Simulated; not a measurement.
# Zn vacancy in Li₂ZnCl₄: how the atoms around it move

A Zn vacancy in Li₂ZnCl₄, a crystal with space group Fd3̄m: charge state −2, in a supercell of 55 atoms. The atoms were relaxed with PBEsol.

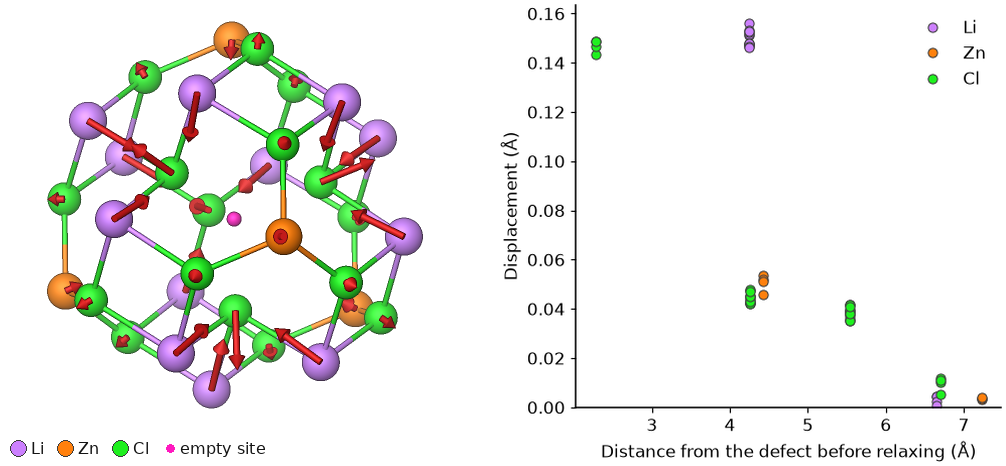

Left: the surroundings of the defect before relaxing, with arrows 10 times as long as the displacements. Right: how far each atom moves.

The nearest neighbours of the empty site are four Cl. Their distance from it grows from 2.27 to 2.42 Å on average. The largest displacement is 0.16 Å; beyond 5.1 Å, half the shortest distance between a defect and its periodic image, no atom moves by more than 0.05 Å.

Measured cost: 50 s on 4 threads of Arm Neoverse V1, shared host (relaxation of atoms, PBEsol, Li16Zn7Cl32, 55 atoms, charge -2, k-mesh 1×1×1, cutoff 420 eV).
